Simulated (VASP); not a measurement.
# Electronic density of states of WC

WC, hexagonal, space group P6̄m2 (No. 187), a = 2.925 Å and c = 2.848 Å. A PBE calculation by VASP (a plane-wave cutoff of 520 eV and 18 × 18 × 16 k-points). The cell was relaxed with PBE. Zero is the Fermi level.

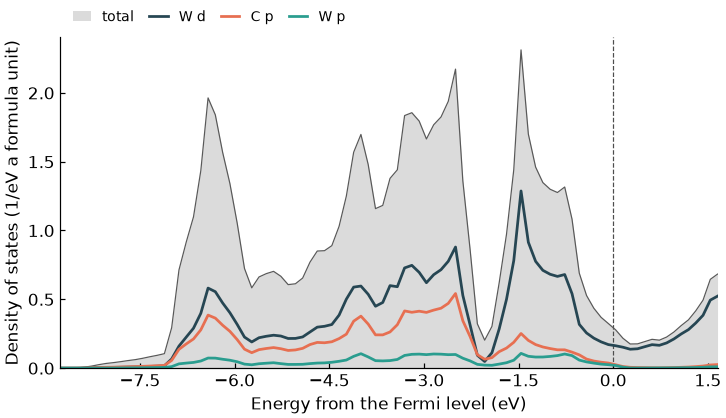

At the Fermi level there are 0.29 states per eV and formula unit; within 0.3 eV of it the states are mostly W d (about 60 %). That is little beside the 1.0 that the 2 eV below average. Free of electron–phonon enhancement, the electronic heat capacity that goes with it has γ = 0.69 mJ/(mol K²). From about −8.3 eV up to zero the filled states follow one another without a break and hold 8 electrons a formula unit; taken together they are mainly W d (about 40 %). The run's other 10 electrons a formula unit lie deeper. The curves by orbital and the shares of the total count only what lies inside spheres round the atoms; the rest lies between them. Spin–orbit coupling is left out; with W in the crystal it would split and shift some of these bands. WC is reported in other crystal structures too.

Run time: 28 s on 2 MPI ranks of AMD EPYC 9R45 (Zen 5), shared host (VASP, SCF and DOS, PBE, WC, 2 atoms, k-mesh 18×18×16, cutoff 520 eV).
